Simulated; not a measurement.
## Charge state 0 of Ge_Ga in GaBO3 (R-3c)

Aim: the structure, spin and electronic states of Ge_Ga in GaBO3 (R-3c) with charge 0. The model is a cell of 80 host atoms with 1 Ga taken out and 1 Ge put in.

Main program and level: unnamed code; plane-wave PAW DFT, PBEsol; relaxation and single points of a defect supercell.

## 1. The structure

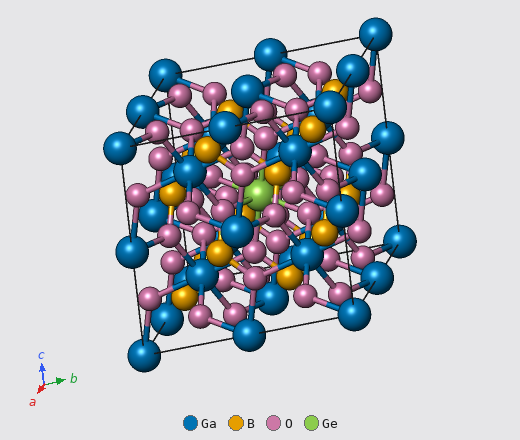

The starting structure, seen slightly off an axis (gallium blue, boron orange, oxygen pink, germanium green). Bonds to atoms that aren't drawn are left out. Some periodic images of atoms are drawn too.

The cell holds 80 atoms: 15 Ga, 16 B, 48 O and 1 Ge. Its edges and angles: a = 10.832 Å, b = 10.832 Å, c = 10.832 Å, α = 50.1°, β = 50.1°, γ = 50.1°. It derives from GaBO3 (space group R-3c). Nearest the centre at fractional (0.500, 0.500, 0.500): Ge72 at 0.00 Å, O46 at 1.99 Å, O38 at 1.99 Å, O59 at 1.99 Å, O70 at 1.99 Å, O15 at 1.99 Å, O27 at 1.99 Å, B63 at 2.90 Å.

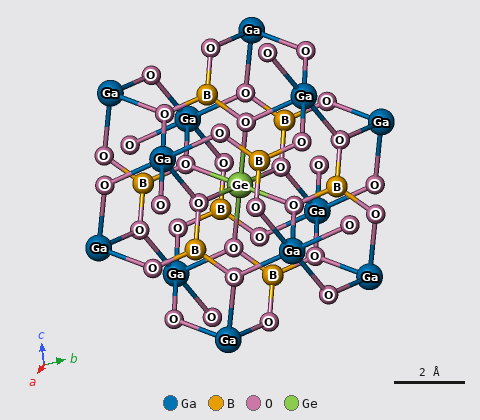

The atoms within 5 Å of the centre.

As a file:

```xyz
80
Lattice="4.5849 2.6471 9.4498 -4.5849 2.6471 9.4498 0.0000 -5.2942 9.4498" Properties=species:S:1:pos:R:3 pbc="T T T"
Ga    0.0000    0.0000    7.0874
Ga    0.0000    0.0000    0.0000
B     0.0000    0.0000    3.5437
B     0.0000    0.0000   10.6311
O     0.9120    1.3235    8.2686
O    -1.6022    0.1281    8.2686
O     0.6902   -1.4516    8.2686
O     1.6022   -0.1281    5.9062
O    -0.6902    1.4516    5.9062
O    -0.9120   -1.3235    5.9062
Ga    0.0000   -2.6471   11.8123
Ga    0.0000   -2.6471    4.7249
B     0.0000   -2.6471    8.2686
B     0.0000   -2.6471   15.3560
O     0.9120   -1.3235   12.9935
O    -1.6022   -2.5190   12.9935
O     0.6902   -4.0987   12.9935
O     1.6022   -2.7752   10.6311
O    -0.6902   -1.1955   10.6311
O    -0.9120   -3.9706   10.6311
Ga   -2.2925    1.3235   11.8123
Ga   -2.2925    1.3235    4.7249
B    -2.2925    1.3235    8.2686
B    -2.2925    1.3235   15.3560
O    -1.3804    2.6471   12.9935
O    -3.8947    1.4516   12.9935
O    -1.6022   -0.1281   12.9935
O    -0.6902    1.1955   10.6311
O    -2.9827    2.7752   10.6311
O    -3.2045    0.0000   10.6311
Ga   -2.2925   -1.3235   16.5372
Ga   -2.2925   -1.3235    9.4498
B    -2.2925   -1.3235   12.9935
B    -2.2925   -1.3235   20.0809
O    -1.3804    0.0000   17.7185
O    -3.8947   -1.1955   17.7185
O    -1.6022   -2.7752   17.7185
O    -0.6902   -1.4516   15.3560
O    -2.9827    0.1281   15.3560
O    -3.2045   -2.6471   15.3560
Ga    2.2925    1.3235   11.8123
Ga    2.2925    1.3235    4.7249
B     2.2925    1.3235    8.2686
B     2.2925    1.3235   15.3560
O     3.2045    2.6471   12.9935
O     0.6902    1.4516   12.9935
O     2.9827   -0.1281   12.9935
O     3.8947    1.1955   10.6311
O     1.6022    2.7752   10.6311
O     1.3804    0.0000   10.6311
Ga    2.2925   -1.3235   16.5372
Ga    2.2925   -1.3235    9.4498
B     2.2925   -1.3235   12.9935
B     2.2925   -1.3235   20.0809
O     3.2045    0.0000   17.7185
O     0.6902   -1.1955   17.7185
O     2.9827   -2.7752   17.7185
O     3.8947   -1.4516   15.3560
O     1.6022    0.1281   15.3560
O     1.3804   -2.6471   15.3560
Ga    0.0000    2.6471   16.5372
Ga    0.0000    2.6471    9.4498
B     0.0000    2.6471   12.9935
B     0.0000    2.6471   20.0809
O     0.9120    3.9706   17.7185
O    -1.6022    2.7752   17.7185
O     0.6902    1.1955   17.7185
O     1.6022    2.5190   15.3560
O    -0.6902    4.0987   15.3560
O    -0.9120    1.3235   15.3560
Ga    0.0000    0.0000   21.2622
Ge    0.0000    0.0000   14.1748
B     0.0000    0.0000   17.7185
B     0.0000    0.0000   24.8058
O     0.9120    1.3235   22.4434
O    -1.6022    0.1281   22.4434
O     0.6902   -1.4516   22.4434
O     1.6022   -0.1281   20.0809
O    -0.6902    1.4516   20.0809
O    -0.9120   -1.3235   20.0809
```

The host's dielectric constants go in as inputs: (3.90, 3.90, 3.48) for the electrons alone, (10.39, 10.39, 11.08) with the ions, from a response run on this crystal (DFPT, PBEsol) at that run's own cell.

The cell's shortest repeat is 9.2 Å.

The total moment is held at 1 μB.

## 2. Relaxation, PBEsol

Each atom starts 0.05 Å or so off its site in a random direction: a symmetric start keeps its symmetry, and would miss off-centre moves and Jahn–Teller distortions. Forces are taken at one point at (¼, ¼, ¼). The electron count is odd, so at least one spin is unpaired; this run locks the moment at 1 μB.

q0_M1.relax/input.yaml

```yaml
crystal:
  lattice:
    - [2.29245231, 1.32354796, 4.72492267]
    - [-2.29245231, 1.32354796, 4.72492267]
    - [0.0, -2.64709591, 4.72492267]
  atoms:
    - { symbol: Ga, position: [0.5, 0.5, 0.5] }
    - { symbol: Ga, position: [0.0, 0.0, 0.0] }
    - { symbol: B, position: [0.25, 0.25, 0.25] }
    - { symbol: B, position: [0.75, 0.75, 0.75] }
    - { symbol: O, position: [0.94892307, 0.55107693, 0.25] }
    - { symbol: O, position: [0.25, 0.94892307, 0.55107693] }
    - { symbol: O, position: [0.55107693, 0.25, 0.94892307] }
    - { symbol: O, position: [0.75, 0.05107693, 0.44892307] }
    - { symbol: O, position: [0.44892307, 0.75, 0.05107693] }
    - { symbol: O, position: [0.05107693, 0.44892307, 0.75] }
  supercell: [2, 2, 2]
  defects: [{ substitution: { at: 71, symbol: Ge } }]
basis:
  ecutwfc: 420
  xc_grid: 2
hamiltonian:
  xc: pbesol
kpoints:
  mp_grid: { grid: [1, 1, 1], shift: [0.25, 0.25, 0.25] }
magnetization:
  spin_polarized: true
  initial_magnetization: 1
  spin_locking: { lock_magnetization: hard }
scf:
  occupations: { method: fixed }
  max_iter: 80
output:
  forces: true
  charged_corrections: { epsilon: [3.9, 3.9, 3.48], static_epsilon: [10.39, 10.39, 11.08] }
relax:
  f_tol: 0.02
  max_steps: 80
  random_displacement: { amplitude: 0.05, seed: 3805 }
checkpoint:
  write: "../q0_M1.relax.run"
  compress: false
  write_wavefunctions: true
  write_every: 100000
```

The run is started by

```console
> dft run input.yaml --threads 4 --pin off --max-ram 7536MiB --backend cpu --events-out ev --progress --plain --runs-dir out
```

Numbers of over 12 decimals in the logs are rounded to 6 here.

Log:

```text
[... repeated set-up lines and file paths are left out, and long positions are rounded to six places ...]
Engine: dft, aarch64-unknown-linux-gnu
Pseudopotentials: kind: paw
Pseudopotential: Ga, paw, valence charge 13, recommended cutoff 420 eV (normal), Ga.paw
Pseudopotential: B, paw, valence charge 3, recommended cutoff 420 eV (normal), B.paw
Pseudopotential: O, paw, valence charge 6, recommended cutoff 420 eV (normal), O.paw
Pseudopotential: Ge, paw, valence charge 14, recommended cutoff 420 eV (normal), Ge.paw
Functional definition: PBEsol
  exchange = pbesol_x
  correlation = pbesol_c
Crystal: 80 atoms, lattice volume = 688.139 Å³
Basis set: ecut = 420 eV, 13447 PW (Γ), exchange–correlation on 150×150×150 points (8 copies of the dense FFT grid, shifted against one another)
Bands: 353, of which v1, the nominal top of the filled ones, is band 273 counted from 1 (272 counted from 0)
Symmetry: 1 space group operations
k-points: 1
Non-local potential: Ga, projectors of the file, l = 0: 2, l = 1: 2, l = 2: 3, l = 3: 1
Non-local potential: B, projectors of the file, l = 0: 2, l = 1: 2, l = 2: 1
Non-local potential: O, projectors of the file, l = 0: 2, l = 1: 2, l = 2: 1
Non-local potential: Ge, projectors of the file, l = 0: 2, l = 1: 2, l = 2: 3, l = 3: 1
PAW form: soft (Blöchl's): semilocal exchange-correlation on the pseudo side does not see the compensation charge
PAW frozen core: Ga, regenerated for the run's functional, and the local potential with it (the file was generated under x = pbe(κ = 0.804, μ = 0.219515), c = pbe(β = 0.066725))
PAW frozen core: B, regenerated for the run's functional, and the local potential with it (the file was generated under x = pbe(κ = 0.804, μ = 0.219515), c = pbe(β = 0.066725))
PAW frozen core: O, regenerated for the run's functional, and the local potential with it (the file was generated under x = pbe(κ = 0.804, μ = 0.219515), c = pbe(β = 0.066725))
PAW frozen core: Ge, regenerated for the run's functional, and the local potential with it (the file was generated under x = pbe(κ = 0.804, μ = 0.219515), c = pbe(β = 0.066725))
PAW one-centre angular grid: Ga, 590 points (default); XC on 64 Gauss nodes
PAW one-centre angular grid: B, 110 points (default); XC on 64 Gauss nodes
PAW one-centre angular grid: O, 110 points (default); XC on 64 Gauss nodes
PAW one-centre angular grid: Ge, 590 points (default); XC on 64 Gauss nodes
Initial density: superposition of atomic densities (chi_scale 0.1, normalization cell, long waves kept (reshape's long-wave potential 0.09 eV rms))
Starting moments: Σ|m| = 1 μB on 80 of 80 sites
Initial wavefunctions: pseudopotential atomic-orbital guess
Functional: x = pbesol(κ = 0.804, μ = 0.123457), c = pbesol(β = 0.046)
SCF iter   1: F=—  HF=-89834.750869 eV  |F-HF|=—  |Δ(HF+E_count)|=         —  Δρ=6.43e-2 (↑6.20e-2 ↓6.43e-2)  dr2=6.08e1  dr2_m=8.52e-2  M=1.000 μB ∫|m|=1.069 μB  β_m=0.30  ethr=3.10e-3  ⟨swp⟩=5.0  Hψ=2226  notcnv=0  defer=156
preconditioner: auto → Resta (q_TF=auto, 2.624 Å⁻¹)  ε∞=3.8  [insulator: Δε(μ)=0.833 eV  Ē_g=19.604 eV  n_scr=210 (ndim 8)  ℏωp=33.0 eV  f_vac=0.000  ε∞_Penn≈3.8]
spin=Collinear: Resta preconditioning applied to the charge; magnetization (m = ρ↑ − ρ↓) channel mixes plain (no charge-response kernel on spin).
SCF iter   2: F=—  HF=-89821.040713 eV  |F-HF|=—  |Δ(HF+E_count)|=    1.37e1  Δρ=4.12e-2 (↑3.97e-2 ↓4.12e-2)  dr2=2.38e1  dr2_m=5.37e-2  M=1.000 μB ∫|m|=1.075 μB  β_m=0.53  ethr=3.10e-3  ⟨swp⟩=2.0  Hψ=1179  notcnv=0  defer=149
SCF iter   3: F=—  HF=-89812.312675 eV  |F-HF|=—  |Δ(HF+E_count)|=    8.73e0  Δρ=9.91e-3 (↑9.62e-3 ↓9.91e-3)  dr2=1.69e0  dr2_m=3.95e-3  M=1.000 μB ∫|m|=1.106 μB  β_m=0.61  ethr=3.10e-3  ⟨swp⟩=2.0  Hψ=1010  notcnv=0  defer=154
SCF iter   4: F=—  HF=-89811.870838 eV  |F-HF|=—  |Δ(HF+E_count)|=   4.42e-1  Δρ=2.23e-3 (↑2.23e-3 ↓2.21e-3)  dr2=9.98e-2  dr2_m=1.09e-4  M=1.000 μB ∫|m|=1.127 μB  β_m=0.81  ethr=3.09e-4  ⟨swp⟩=2.0  Hψ=1222  notcnv=0  defer=157
SCF iter   5: F=—  HF=-89811.932767 eV  |F-HF|=—  |Δ(HF+E_count)|=   6.19e-2  Δρ=1.03e-3 (↑1.03e-3 ↓1.01e-3)  dr2=2.21e-2  dr2_m=3.51e-5  M=1.000 μB ∫|m|=1.130 μB  β_m=0.70  ethr=1.83e-5  ⟨swp⟩=3.0  Hψ=1111  notcnv=0  defer=157
SCF iter   6: F=—  HF=-89811.919957 eV  |F-HF|=—  |Δ(HF+E_count)|=   1.28e-2  Δρ=1.91e-4 (↑1.91e-4 ↓1.89e-4)  dr2=8.18e-4  dr2_m=1.33e-6  M=1.000 μB ∫|m|=1.131 μB  β_m=0.83  ethr=4.05e-6  ⟨swp⟩=2.0  Hψ=1095  notcnv=0  defer=157
SCF iter   7: F=—  HF=-89811.921589 eV  |F-HF|=—  |Δ(HF+E_count)|=   1.63e-3  Δρ=5.96e-5 (↑5.96e-5 ↓5.83e-5)  dr2=7.22e-5  dr2_m=9.73e-8  M=1.000 μB ∫|m|=1.131 μB  β_m=0.92  ethr=1.50e-7  ⟨swp⟩=2.0  Hψ=1251  notcnv=0  defer=157
SCF iter   8: F=—  HF=-89811.921657 eV  |F-HF|=—  |Δ(HF+E_count)|=   6.85e-5  Δρ=4.30e-5 (↑4.30e-5 ↓4.22e-5)  dr2=3.62e-5  dr2_m=2.44e-8  M=1.000 μB ∫|m|=1.131 μB  β_m=0.78  ethr=1.83e-9  ⟨swp⟩=4.0  Hψ=2349  notcnv=0
SCF iter   9: F=-89811.921648 eV  HF=-89811.921648 eV  |F-HF|=6.30e-7  |Δ(HF+E_count)|=   9.06e-6  Δρ=9.84e-6 (↑9.84e-6 ↓9.80e-6)  dr2=2.00e-6  dr2_m=1.10e-9  M=1.000 μB ∫|m|=1.131 μB  ethr=1.83e-9  ⟨swp⟩=2.0  Hψ=2107  notcnv=0
SCF 1 converged in 9 iterations: F = -89811.921648 eV  dr2 = 2.00e-6
  greatest PAW one-centre occupation: 0.999 electrons in one spin orbital (limit 2), on the Ge atom at site 71 (counted from 0), in its partial waves of l = 2
relax step   1: F+E_penalty+E_count = -89811.92164765 eV  Δ(F+E_penalty+E_count) = +0.000e0 eV  max|allowed force component| = 4.220e0 eV/Å  Δτ_max = 0.0000 Å  (9 SCF iters, dr2 threshold 1.00e-5 eV, accepted)
[... the SCF cycles and remarks between the steps are left out from here to the last step ...]
relax step   2: F+E_penalty+E_count = -89813.61048718 eV  Δ(F+E_penalty+E_count) = -1.689e0 eV  max|allowed force component| = 2.009e0 eV/Å  Δτ_max = 0.1033 Å  (6 SCF iters, dr2 threshold 1.00e-4 eV, accepted)
relax step   3: F+E_penalty+E_count = -89814.40463250 eV  Δ(F+E_penalty+E_count) = -7.941e-1 eV  max|allowed force component| = 1.636e-1 eV/Å  Δτ_max = 0.0658 Å  (6 SCF iters, dr2 threshold 1.00e-4 eV, accepted)
relax step   4: F+E_penalty+E_count = -89814.41777147 eV  Δ(F+E_penalty+E_count) = -1.314e-2 eV  max|allowed force component| = 2.240e-2 eV/Å  Δτ_max = 0.0299 Å  (6 SCF iters, dr2 threshold 1.67e-6 eV, accepted)
SCF iter   1: F=—  HF=-89814.417537 eV  |F-HF|=—  |Δ(HF+E_count)|=         —  Δρ=2.64e-4 (↑2.53e-4 ↓2.64e-4)  dr2=6.36e-4  dr2_m=4.64e-6  M=1.000 μB ∫|m|=1.127 μB  β_m=0.30  ethr=9.84e-7  ⟨swp⟩=4.0  Hψ=1421  notcnv=0  defer=157
SCF iter   2: F=—  HF=-89814.417442 eV  |F-HF|=—  |Δ(HF+E_count)|=   9.50e-5  Δρ=1.85e-4 (↑1.77e-4 ↓1.85e-4)  dr2=3.17e-4  dr2_m=2.46e-6  M=1.000 μB ∫|m|=1.127 μB  β_m=0.65  ethr=1.17e-7  ⟨swp⟩=1.5  Hψ=729  notcnv=0  defer=150
SCF iter   3: F=—  HF=-89814.417341 eV  |F-HF|=—  |Δ(HF+E_count)|=   1.01e-4  Δρ=2.17e-5 (↑2.16e-5 ↓2.17e-5)  dr2=6.90e-6  dr2_m=2.15e-8  M=1.000 μB ∫|m|=1.127 μB  β_m=0.65  ethr=5.82e-8  ⟨swp⟩=2.0  Hψ=994  notcnv=0  defer=149
SCF iter   4: F=—  HF=-89814.418485 eV  |F-HF|=—  |Δ(HF+E_count)|=   1.14e-3  Δρ=8.96e-6 (↑8.81e-6 ↓8.96e-6)  dr2=1.38e-6  dr2_m=1.88e-9  M=1.000 μB ∫|m|=1.127 μB  β_m=0.79  ethr=1.27e-9  ⟨swp⟩=2.0  Hψ=1066  notcnv=0  defer=149
SCF iter   5: F=—  HF=-89814.418485 eV  |F-HF|=—  |Δ(HF+E_count)|=   4.98e-8  Δρ=3.42e-6 (↑3.42e-6 ↓3.38e-6)  dr2=2.41e-7  dr2_m=2.37e-10  M=1.000 μB ∫|m|=1.127 μB  β_m=0.71  ethr=2.53e-10  ⟨swp⟩=2.0  Hψ=1027  notcnv=0  defer=149
SCF iter   6: F=-89814.418485 eV  HF=-89814.418485 eV  |F-HF|=8.60e-9  |Δ(HF+E_count)|=   5.46e-8  Δρ=1.43e-6 (↑1.43e-6 ↓1.41e-6)  dr2=2.76e-8  dr2_m=1.45e-11  M=1.000 μB ∫|m|=1.127 μB  ethr=1.83e-11  ⟨swp⟩=3.5  Hψ=1769  notcnv=0
SCF 5 converged in 6 iterations: F = -89814.418485 eV  dr2 = 2.76e-8
relax step   5: F+E_penalty+E_count = -89814.41848503 eV  Δ(F+E_penalty+E_count) = -7.136e-4 eV  max|allowed force component| = 2.680e-3 eV/Å  Δτ_max = 0.0052 Å  (6 SCF iters, accepted)
NSCF: frozen V_eff on 1 k-points
the band table was solved once a step of the walk had ended and its energy, with any forces and stress, was formed, with the checks that follow a solve (2928 applications of the Hamiltonian). They found nothing against the state; [...]
SCF converged after 6 iterations
Stability checked in part: among states of this total moment the steps that led to this state did not find it unstable. No probe was made; neither looks for a lower state of another moment (fixed_total_moment; see scf.lower_state_search)
Magnetization: 1.0000 μB (273.0000 up, 272.0000 down)
Absolute magnetization: 1.0636 μB (∫|ρ↑−ρ↓|, with the PAW one-centre terms)
Spin contamination: 0.0005 ħ² per cell (⟨S²⟩ above its minimum at these occupations)
Per-site moments (μB) at R_I (Å): [(0.00145557, 0.819299), (-8.819746563175793e-6, 0.821313), (0.000457512, 0.569644), [... 77 left out ...]
Free energy (F): -89814.418485 eV
Harris-Foulkes:  -89814.418485 eV  (|F-HF|=8.60e-9)
Internal energy: -89814.418485 eV  (E = F + TS)
E sigma→0 (E₀):  -89814.418485 eV
Fermi energy:    10.637676 (↑ 10.637676, ↓ 7.617724) eV
--- Per-component energies (eV) ---
  E_band       = -643.259813
  E_kinetic    = 11109.887420
  E_local      = -44610.821900  (includes V_loc(G=0)·N_el)
  E_nonlocal   = 9477.537744
  E_hartree    = 18969.641123
  E_xc         = -5072.098461
  E_vxc        = -5991.063985  (∫ρ·V_xc dr)
  E_paw        = -39946.175365  (= ΣΔE_a)
  E_vpaw       = -8568.203561  (= ΣTr[D̂ρ^β])
  E_aug_tail   = 0.119258  (compensation charges beyond the density's cutoff)
  E_ewald      = -39758.300101
  E_core_change = 15.791798  (= ΣΔE_core)
  E_smearing   = -0.000000  (= −TS)
  E_closure    = -0.000000  (closes the sum)
  Σ components = -89814.418485   (vs F -89814.418485, Δ=0.00e0)
--- Forces (eV/Å), atoms counted from 1 ---
  atom   1  Ga     0.00083465     0.00071253    -0.00090237
  atom   2  Ga    -0.00022688     0.00079530     0.00042213
  [... 12 atoms left out ...]
  atom  15  O     -0.00081058    -0.00126537     0.00089435
  [... 11 atoms left out ...]
  atom  27  O      0.00160113     0.00031188     0.00139727
  [... 5 atoms left out ...]
  atom  33  B     -0.00222683    -0.00258835     0.00051675
  [... 4 atoms left out ...]
  atom  38  O     -0.00144992    -0.00046561    -0.00056893
  [... 5 atoms left out ...]
  atom  44  B      0.00103754     0.00079735    -0.00051281
  [... 1 atom left out ...]
  atom  46  O     -0.00064001    -0.00010659    -0.00073156
  [... 12 atoms left out ...]
  atom  59  O      0.00142996     0.00076255     0.00046291
  [... 3 atoms left out ...]
  atom  63  B     -0.00054157     0.00084834    -0.00021297
  [... 6 atoms left out ...]
  atom  70  O     -0.00025137     0.00106824     0.00157070
  [... 1 atom left out ...]
  atom  72  Ge    -0.00044943    -0.00108718    -0.00262552
  [... 8 atoms left out ...]
  max |Σ_I F_I| component: 1.28e-5 eV/Å
--- Band table (eV) ---
  k-point 0 ↑: bands = ["-15.2899", "-15.2899", "-15.1912", "-15.1911", [... 345 left out ...] "20.4470", "20.5478", "20.6671", "20.6758"]
  k-point 0 ↓: bands = ["-15.1748", "-15.1748", "-15.0668", "-15.0668", [... 345 left out ...] "20.4641", "20.5752", "20.6809", "20.7001"]
--- Relaxed structure (5 steps of the walk, 5 accepted, 0 SCFs on fresh bases) ---
  F+E_penalty+E_count = -89814.41848503 eV   max|allowed force component| = 2.680e-3 eV/Å
  atoms:
    - { symbol: Ga, position: [0.250443, 0.250336, 0.250286] }
    - { symbol: Ga, position: [0.000247, 0.000120, 6.816872514724244e-5] }
    [... 12 atoms left out ...]
    - { symbol: O, position: [0.472780, 0.270764, 0.626182] }
    [... 11 atoms left out ...]
    - { symbol: O, position: [0.270836, 0.626352, 0.472542] }
    [... 5 atoms left out ...]
    - { symbol: B, position: [0.122146, 0.625547, 0.625188] }
    [... 4 atoms left out ...]
    - { symbol: O, position: [0.374089, 0.527604, 0.729442] }
    [... 5 atoms left out ...]
    - { symbol: B, position: [0.878327, 0.374744, 0.374903] }
    [... 1 atom left out ...]
    - { symbol: O, position: [0.626483, 0.472664, 0.270656] }
    [... 12 atoms left out ...]
    - { symbol: O, position: [0.729602, 0.373943, 0.527542] }
    [... 3 atoms left out ...]
    - { symbol: B, position: [0.625647, 0.625313, 0.121944] }
    [... 6 atoms left out ...]
    - { symbol: O, position: [0.527711, 0.729505, 0.373863] }
    [... 1 atom left out ...]
    - { symbol: Ge, position: [0.500272, 0.500153, 0.500033] }
    [... 8 atoms left out ...]
```

It took 1.8 min on 4 threads of Arm Neoverse V2, shared host; peak memory 3 GiB; 7.1 min of CPU time.

The steps of the relaxation:

| step | energy less that of the first step (eV) | largest force component (eV/Å) |
| --- | --- | --- |
| 1 | 0.0000 | 4.2197 |
| 2 | -1.6888 | 2.0088 |
| 3 | -2.4830 | 0.1636 |
| 4 | -2.4961 | 0.0224 |
| 5 | -2.4968 | 0.0027 |

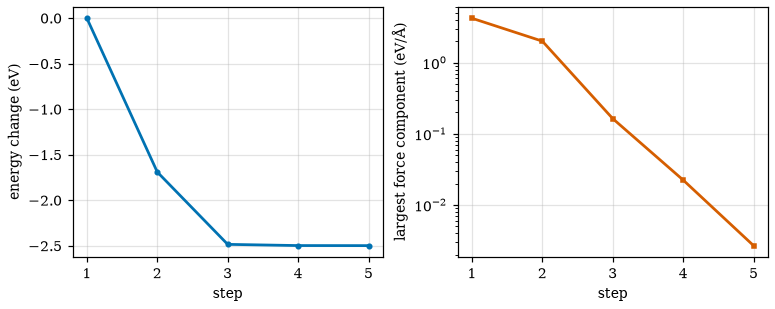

Energy and largest force along the relaxation.

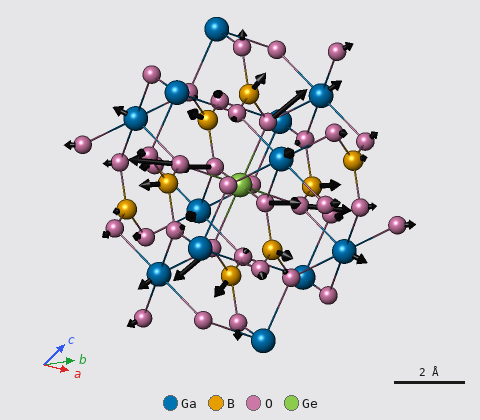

Displacements in the relaxation from the typed sites near the centre, exaggerated, the mean shift taken out; the longest in the cell stands for 0.06 Å.

The atoms that moved most (Å, from the sites as typed, ahead of the random displacement, the mean shift of all atoms taken out):

| atom | dx | dy | dz | length |
| --- | --- | --- | --- | --- |
| O27 | -0.028 | 0.001 | -0.054 | 0.061 |
| O38 | -0.014 | -0.024 | 0.054 | 0.061 |
| O15 | 0.014 | -0.024 | -0.054 | 0.061 |
| O59 | 0.028 | -0.001 | 0.053 | 0.060 |
| O70 | -0.014 | 0.024 | 0.053 | 0.060 |
| O46 | 0.015 | 0.024 | -0.053 | 0.060 |
| B14 | -0.001 | -0.018 | 0.024 | 0.030 |
| B33 | -0.016 | -0.008 | -0.024 | 0.030 |

The largest force component ends at 0.0027 eV/Å, within the tolerance of 0.02 eV/Å. The energy fell by 2.50 eV, counted from the randomly displaced start.

Neighbours of Ge72 at the end:

| atom | distance (Å) |
| --- | --- |
| O70 | 2.049 |
| O59 | 2.049 |
| O46 | 2.049 |
| O38 | 2.049 |
| O15 | 2.049 |
| O27 | 2.050 |
| B44 | 2.924 |
| B24 | 2.925 |
| B63 | 2.925 |
| B53 | 2.925 |
| B14 | 2.925 |
| B33 | 2.925 |

(Continued in part 2 of 2.)

[Logs are printed without paths, hosts, clocks, repeated set-up lines and the standing remarks that a program may print on its own settings, such as how far it seeks lower states.]

[Hosts, paths, dates, database ids (printed as entryN), source tags and the programs' standing remarks are cut or masked in the printed files.]

[A defect's name tells the site on which it was built; relaxed atoms can leave that site.]

[For some hosts the program warned that the k-mesh of the response run may be too coarse for force constants and the static dielectric constant; such warnings are not shown here.]
